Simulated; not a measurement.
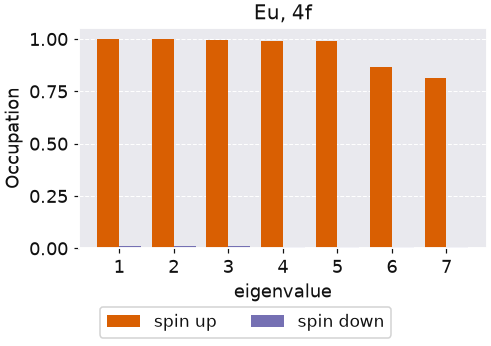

Eigenvalues of the local occupation matrix of the f shell (Löwdin-orthogonalised atomic projectors).

Calculation on EuBiP$_{3}$Pt$_{4}$ (alloy), 18 atoms in the cell; a = 5.88 Å, b = 5.88 Å, c = 10.24 Å, α = 90.00°, β = 106.69°, γ = 90.00°.

Computed with an electronic-structure code: DFT PBE, scalar-relativistic, plane waves, PAW, spin-polarised, one k point, Γ, 420 eV cutoff, Gaussian smearing of 0.05 eV.

### How many states of the shell are filled, counting eigenvalues over 0.6?

Counting eigenvalues over 0.6 as filled, Eu has 7 filled f states (f⁷), 7 up and 0 down; the eigenvalues sum to 6.7.

The run may have settled in a state above the lowest, so this need not be the ground state. The atoms aren't at rest in this cell (largest force 2.3 eV/Å), so the relaxed material can differ. The k mesh is coarse for this system. Spin-orbit coupling is left out, which matters for Bi and others. Open shells can settle in several states, and this one need not be the lowest.

The PBE single point behind this (18 atoms in its input) took 7.1 s of wall time on 8 threads of Arm Neoverse V1, with a peak memory of 0.73 GiB. The host was shared, and the program was a development build.
